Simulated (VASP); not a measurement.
# Magnetic order in a calculation of NdSb

NdSb (space group Fm3̄m, No. 225). Collinear spins, PBE+U in VASP. Arrows show the moments; their direction in space is only a way to draw them. Other atoms are drawn small. Thin lines mark a cell that repeats in the calculation.

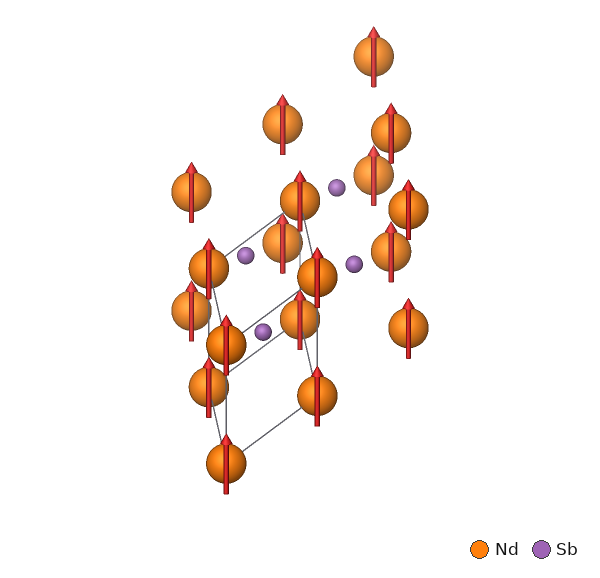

The Nd atoms carry 2.88 μB each, as VASP attributes them to the atoms. The cell that ran holds one such atom, so the moments of all Nd atoms are parallel by construction. One run doesn't tell whether another order has a lower energy.

Measured cost: 95 s on 4 MPI ranks of AMD EPYC 7R43 (Zen 3), shared host (VASP, SCF, PBE+U, spin-polarised, NdSb, 2 atoms, k-mesh 12×12×12, cutoff 410 eV).
